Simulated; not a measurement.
**Run report: ZrS, geometry relaxation (part 1 of 2)**

- system: ZrS (Fm-3m, 12 atoms in the cell)
- method: DFT r2SCAN, scalar-relativistic, plane waves, PAW, no spin polarisation

The structure derives from an entry of the Crystallography Open Database. It belongs to a series of runs on one base structure; here: 0 of 6 Zr sites taken by Ti, cell and atoms relaxed.

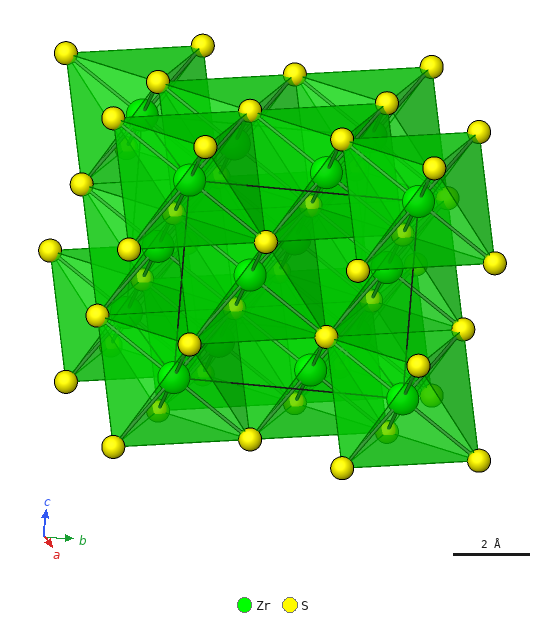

The starting structure (polyhedral view of the cell of the calculation, seen slightly off an axis; polyhedra are completed across the faces of the cell). An atom can appear more than once, as a periodic image.

**Input file**
```yaml
crystal:
  lattice:
    - [2.6124645031, 5.2249290062, -2.6124645031]
    - [-2.6124645031, 2.6124645031, -5.2249290062]
    - [-2.6124645031, 5.2249290062, 2.6124645031]
  atoms:
    - { symbol: Zr, position: [0.8333333333, 0.3333333333, 0.5] }
    - { symbol: Zr, position: [0.5, 0.0, 0.5] }
    - { symbol: Zr, position: [0.1666666667, 0.6666666667, 0.5] }
    - { symbol: Zr, position: [0.3333333333, 0.3333333333, 0.0] }
    - { symbol: Zr, position: [0.0, 0.0, 0.0] }
    - { symbol: Zr, position: [0.6666666667, 0.6666666667, 0.0] }
    - { symbol: S, position: [0.25, 1.0, 0.25] }
    - { symbol: S, position: [0.9166666667, 0.6666666667, 0.25] }
    - { symbol: S, position: [0.5833333333, 0.3333333333, 0.25] }
    - { symbol: S, position: [0.75, 1.0, 0.75] }
    - { symbol: S, position: [0.4166666667, 0.6666666667, 0.75] }
    - { symbol: S, position: [0.0833333333, 0.3333333333, 0.75] }
basis:
  ecutwfc: 500
kpoints:
  mp_grid: { grid: [8, 8, 6] }
hamiltonian:
  xc: r2scan
scf:
  occupations: { method: gaussian, width: 0.1 }
output:
  forces: true
  stress: true
  eigenvalues: true
relax:
  adjacent_minimum: "off"
  f_tol: 0.015
  max_steps: 60
  cell: { stress_tol: 0.15 }
```

Machine: 2 threads of AMD EPYC (Zen 3), 32 GiB of memory available, shared host.

Command:
```bash
dft run input.yaml --threads 2 --pin off --max-ram 5120MiB --backend cpu --events-out ev --progress --plain --runs-dir out
```

**Output**
```
Engine: dft, x86_64-unknown-linux-gnu
Pseudopotentials: kind: paw
Pseudopotential: Zr, paw, valence charge 12, recommended cutoff 500 eV (meta_gga), Zr.paw
Pseudopotential: S, paw, valence charge 6, recommended cutoff 500 eV (meta_gga), S.paw
Functional definition: r2SCAN
  parameter k0 = 0.174
  parameter k1 = 0.065
  parameter a1 = 4.9479
  exchange = r2scan_x(k0 = k0, k1 = k1, a1 = a1)
  correlation = r2scan_c
Crystal: 12 atoms, lattice volume = 213.960 Å³
Basis set: ecut = 500 eV, 5411 PW (Γ), exchange–correlation on 192×192×192 points (64 copies of the dense FFT grid, shifted against one another)
Bands: 66, of which v1, the nominal top of the filled ones, is band 54 counted from 1 (53 counted from 0)
Symmetry: 24 space group operations
Space group: Fm-3m (ITA 225), of the structure as read, at distance tolerance 6.0e-5 Å
k-points: 114 of 384
Non-local potential: Zr, projectors of the file, l = 0: 3, l = 1: 2, l = 2: 2, l = 3: 2
Non-local potential: S, projectors of the file, l = 0: 2, l = 1: 2, l = 2: 2
PAW form: soft (Blöchl's): semilocal exchange-correlation on the pseudo side does not see the compensation charge
PAW frozen core: Zr, regenerated for the run's functional (the file was generated under x = pbe(κ = 0.804, μ = 0.2195149727645171), c = pbe(β = 0.06672455060314922))
PAW frozen core: S, regenerated for the run's functional (the file was generated under x = pbe(κ = 0.804, μ = 0.2195149727645171), c = pbe(β = 0.06672455060314922))
PAW one-centre angular grid: Zr, 590 points (default); XC on 160 Gauss nodes
PAW one-centre angular grid: S, 302 points (default); XC on 160 Gauss nodes
Initial density: superposition of atomic densities (neutral atoms: chi_scale 0, normalization atom), corrected by the library's trained network
Initial wavefunctions: pseudopotential atomic-orbital guess
Functional: x = r2scan, c = r2scan; τ floored in thin density (d = 2e-4 eV/Å³)
SCF iter   1: F=—  HF=-30623.468595 eV  |F-HF|=—  |Δ(HF+E_count)|=         —  Δρ=7.43e-3  dr2=1.16e-1  dr2_τ=1.02e-1  ethr=1.77e-3  ⟨swp⟩=6.1  Hψ=30203  notcnv=0
preconditioner: auto → Kerker (q_TF=auto, 2.434 Å⁻¹)  [metal: Δε(μ)=0.012 eV  Ē_g=8.432 eV  σ=0.100 eV  W_gap=0.07  n_scr=58 (ndim 8)  ℏωp=19.7 eV  f_vac=0.000  D(μ)=6.97/eV (n_scr^D=58)]
SCF iter   2: F=—  HF=-30623.879644 eV  |F-HF|=—  |Δ(HF+E_count)|=   4.11e-1  Δρ=4.86e-3  dr2=4.83e-2  dr2_τ=1.35e-3  ethr=1.08e-4  ⟨swp⟩=2.2  Hψ=15779  notcnv=0  defer=431
SCF iter   3: F=—  HF=-30623.878345 eV  |F-HF|=—  |Δ(HF+E_count)|=   1.30e-3  Δρ=9.13e-4  dr2=1.66e-3  dr2_τ=6.51e-4  ethr=4.47e-5  ⟨swp⟩=2.3  Hψ=12582  notcnv=0  defer=431
SCF iter   4: F=—  HF=-30623.878686 eV  |F-HF|=—  |Δ(HF+E_count)|=   3.41e-4  Δρ=3.48e-4  dr2=1.43e-4  dr2_τ=9.81e-6  ethr=1.54e-6  ⟨swp⟩=2.0  Hψ=10557  notcnv=0  defer=431
SCF iter   5: F=—  HF=-30623.878819 eV  |F-HF|=—  |Δ(HF+E_count)|=   1.33e-4  Δρ=6.97e-5  dr2=8.72e-6  dr2_τ=4.01e-7  ethr=1.32e-7  ⟨swp⟩=2.6  Hψ=13406  notcnv=0  defer=431
SCF iter   6: F=—  HF=-30623.879168 eV  |F-HF|=—  |Δ(HF+E_count)|=   3.50e-4  Δρ=1.53e-5  dr2=6.28e-7  dr2_τ=1.16e-8  ethr=8.08e-9  ⟨swp⟩=2.1  Hψ=12069  notcnv=0  defer=431
SCF iter   7: F=-30623.879169 eV  HF=-30623.879169 eV  |F-HF|=1.86e-8  |Δ(HF+E_count)|=   1.01e-6  Δρ=4.67e-6  dr2=4.47e-8  dr2_τ=6.88e-10  ethr=9.26e-11  ⟨swp⟩=11.7  Hψ=35757  notcnv=0
SCF 1 converged in 7 iterations: F = -30623.879169 eV  dr2 = 4.47e-8
  greatest PAW one-centre occupation: 0.989 electrons in one spin orbital (limit 2), on the Zr atom at site 5 (counted from 0), in its partial waves of l = 0
relax step   1: F+E_penalty+E_count = -30623.87916939 eV  Δ(F+E_penalty+E_count) = +0.000e0 eV  max|allowed force component| = 2.377e-26 eV/Å  Δτ_max = 0.0000 Å  P = -0.085 GPa  Ω = 213.960 Å³  (7 SCF iters, dr2 threshold 1.00e-7 eV, accepted)
Crystal: 12 atoms, lattice volume = 213.730 Å³
Basis set: ecut = 500 eV, 5395 PW (Γ), exchange–correlation on 192×192×192 points (64 copies of the dense FFT grid, shifted against one another)
Initial density: handed on by an earlier stage of this run
Initial wavefunctions: those handed on with the density
iter 1 solved again at ethr=1.15e-7 eV; its pass at ethr=3.10e-3 eV (dr2=1.25e-4 eV) is discarded
SCF iter   1: F=—  HF=-30623.878707 eV  |F-HF|=—  |Δ(HF+E_count)|=         —  Δρ=2.08e-4  dr2=1.22e-4  dr2_τ=2.91e-4  ethr=1.15e-7  ⟨swp⟩=3.3  Hψ=35734  notcnv=0
preconditioner: auto → Kerker (q_TF=auto, 2.435 Å⁻¹)  [metal: Δε(μ)=0.005 eV  Ē_g=8.334 eV  σ=0.100 eV  W_gap=0.03  n_scr=58 (ndim 8)  ℏωp=19.7 eV  f_vac=0.000  D(μ)=7.00/eV (n_scr^D=58)]
SCF iter   2: F=—  HF=-30623.879058 eV  |F-HF|=—  |Δ(HF+E_count)|=   3.51e-4  Δρ=1.04e-4  dr2=3.09e-5  dr2_τ=1.59e-6  ethr=1.13e-7  ⟨swp⟩=2.0  Hψ=13476  notcnv=0
SCF iter   3: F=—  HF=-30623.879378 eV  |F-HF|=—  |Δ(HF+E_count)|=   3.20e-4  Δρ=3.74e-5  dr2=5.04e-6  dr2_τ=2.85e-7  ethr=2.86e-8  ⟨swp⟩=2.4  Hψ=10688  notcnv=0
SCF iter   4: F=—  HF=-30623.879378 eV  |F-HF|=—  |Δ(HF+E_count)|=   3.49e-7  Δρ=1.63e-5  dr2=6.83e-7  dr2_τ=2.93e-8  ethr=4.66e-9  ⟨swp⟩=2.0  Hψ=10390  notcnv=0
SCF iter   5: F=-30623.879378 eV  HF=-30623.879378 eV  |F-HF|=8.60e-9  |Δ(HF+E_count)|=   1.35e-7  Δρ=3.44e-6  dr2=2.67e-8  dr2_τ=1.32e-9  ethr=6.98e-11  ⟨swp⟩=4.1  Hψ=32595  notcnv=0
SCF 2 converged in 5 iterations: F = -30623.879378 eV  dr2 = 2.67e-8
relax step   2: F+E_penalty+E_count = -30623.87937824 eV  Δ(F+E_penalty+E_count) = -2.089e-4 eV  max|allowed force component| = 1.668e-26 eV/Å  Δτ_max = 0.0000 Å  P = +0.066 GPa  Ω = 213.730 Å³  energy of the carried Pulay correction = +8.674e-5 eV  (5 SCF iters, dr2 threshold 7.53e-8 eV, accepted)
Initial wavefunctions: pseudopotential atomic-orbital guess (no wavefunctions were taken with the density)
iter 1 solved again at ethr=4.91e-8 eV; its pass at ethr=3.10e-3 eV (dr2=5.30e-5 eV) is discarded
SCF iter   1: F=—  HF=-30623.878960 eV  |F-HF|=—  |Δ(HF+E_count)|=         —  Δρ=5.97e-6  dr2=3.25e-8  dr2_τ=4.75e-8  ethr=4.91e-8  ⟨swp⟩=4.2  Hψ=53125  notcnv=0
preconditioner: auto → Kerker (q_TF=auto, 2.435 Å⁻¹)  [metal: Δε(μ)=0.000 eV  Ē_g=8.336 eV  σ=0.100 eV  W_gap=0.00  n_scr=58 (ndim 8)  ℏωp=19.7 eV  f_vac=0.000  D(μ)=7.00/eV (n_scr^D=58)]
SCF iter   2: F=—  HF=-30623.879292 eV  |F-HF|=—  |Δ(HF+E_count)|=   3.31e-4  Δρ=3.31e-6  dr2=1.40e-8  dr2_τ=2.24e-9  ethr=3.01e-11  ⟨swp⟩=3.0  Hψ=15003  notcnv=0
SCF iter   3: F=—  HF=-30623.879292 eV  |F-HF|=—  |Δ(HF+E_count)|=   9.90e-9  Δρ=6.85e-7  dr2=1.22e-9  dr2_τ=3.18e-10  ethr=1.30e-11  ⟨swp⟩=2.1  Hψ=10395  notcnv=0
SCF iter   4: F=-30623.879292 eV  HF=-30623.879292 eV  |F-HF|=7.64e-11  |Δ(HF+E_count)|=  6.84e-10  Δρ=2.96e-7  dr2=1.01e-10  dr2_τ=2.20e-11  ethr=1.00e-12  ⟨swp⟩=6.5  Hψ=26124  notcnv=0
SCF 3 converged in 4 iterations: F = -30623.879292 eV  dr2 = 1.01e-10
relax step   3: F+E_penalty+E_count = -30623.87929151 eV  Δ(F+E_penalty+E_count) = +8.673e-5 eV  max|allowed force component| = 1.014e-26 eV/Å  Δτ_max = 0.0000 Å  P = +0.066 GPa  Ω = 213.730 Å³  stress off target by 1.02e-1 GPa  SCF on the basis re-selected at this cell (its energy is not comparable with the rows above)  (4 SCF iters)
```

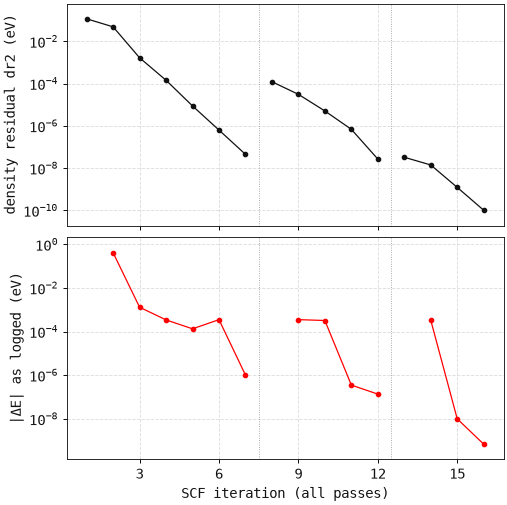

Convergence of the self-consistent field: density residual dr2 and size of the energy change against the SCF iteration. The dotted lines part the SCF passes of the relaxation: geometry steps, rejected trials and re-solves on a re-selected basis. The passes take 7, 5 and 4 iterations.

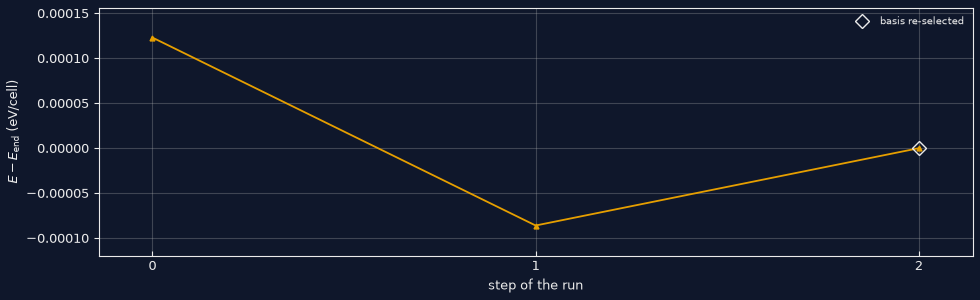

Progress of the relaxation, step by step (the first geometry is step 0 here and step 1 in the log). No atom moves by more than 0.005 Å relative to the cell. The volume changes by −0.1 %, with a 6.399 → 6.406 Å (+0.1 %), b stays at 6.399 Å, c 6.399 → 6.391 Å (−0.1 %). The space group (tolerance 0.01 Å) goes from Fm-3m (No. 225) to R-3m (No. 166). After 1 geometry step the energy has fallen by 0.2 meV per cell of the calculation. All forces vanish by symmetry, so only the cell relaxes. Pressure: −0.09 GPa at the start and 0.07 GPa at the end. A last SCF at the same geometry on a re-selected plane-wave basis shifts the energy by +0.1 meV per cell of the calculation.

```
basis re-selected at this cell: Δ(F+E_penalty+E_count) = +8.673e-5 eV, ΔP = -0.000 GPa vs the last step (what re-selecting the basis moved, of the pressure what is left beyond the Pulay correction that the steps carried, after the strain that the cell walked since its last selection, with what the two solves' SCF thresholds leave and, on support functions, any second-order correction that the steps lacked; it is no measure of the basis error at this ecutwfc). This SCF's stress stands 1.02e-1 GPa from its target on what of the cell is left free (relax.cell.stress_tol is 1.50e-1 GPa) and its largest allowed force component is 1.01e-26 eV/Å (relax.f_tol is 1.50e-2 eV/Å): within both
SCF converged after 4 iterations
Free energy (F): -30623.879292 eV
Harris-Foulkes:  -30623.879292 eV  (|F-HF|=7.64e-11)
Internal energy: -30623.844278 eV  (E = F + TS)
E sigma→0 (E₀):  -30623.861785 eV
Entropy (-TS):   -0.035014 eV (-2.918 meV/atom)
Fermi energy:    15.078479 eV
--- Per-component energies (eV) ---
  E_band       = -480.071544
  E_kinetic    = 2667.491645
  E_local      = -4131.159444  (includes V_loc(G=0)·N_el)
  E_nonlocal   = 643.955101
  E_hartree    = 1303.540035
  E_xc         = -1498.730429
  E_vxc        = -1850.846484  (∫ρ·V_xc dr)
  E_paw        = -21483.720829  (= ΣΔE_a)
  E_vpaw       = -516.679093  (= ΣTr[D̂ρ^β])
  E_aug_tail   = 0.000054  (compensation charges beyond the density's cutoff)
  E_vtau       = 100.086741  (kinetic-family band-sum trace: ∫τ·v_τ [+ j·A + Jᵃ·Aᵃ] dr)
  E_ewald      = -8123.573360
  E_core_change = -1.647050  (= ΣΔE_core)
  E_smearing   = -0.035014  (= −TS)
  E_closure    = 0.000000  (closes the sum)
  Σ components = -30623.879292   (vs F -30623.879292, Δ=0.00e0)
--- Forces (eV/Å), atoms counted from 1 ---
  atom   1  Zr     0.00000000     0.00000000     0.00000000
  atom   2  Zr     0.00000000    -0.00000000    -0.00000000
  atom   3  Zr     0.00000000     0.00000000     0.00000000
  atom   4  Zr     0.00000000     0.00000000     0.00000000
  atom   5  Zr    -0.00000000     0.00000000     0.00000000
  atom   6  Zr    -0.00000000     0.00000000     0.00000000
  atom   7  S      0.00000000     0.00000000     0.00000000
  atom   8  S     -0.00000000     0.00000000    -0.00000000
  atom   9  S      0.00000000     0.00000000     0.00000000
  atom  10  S     -0.00000000     0.00000000    -0.00000000
  atom  11  S     -0.00000000     0.00000000     0.00000000
  atom  12  S      0.00000000     0.00000000     0.00000000
  max |Σ_I F_I| component: 7.58e-27 eV/Å
```

The r2SCAN cell relaxation behind this (12 atoms in its input) took 4.3 min on 2 threads of AMD EPYC 7R43 (Zen 3). The machine was shared, and the program was a development build.
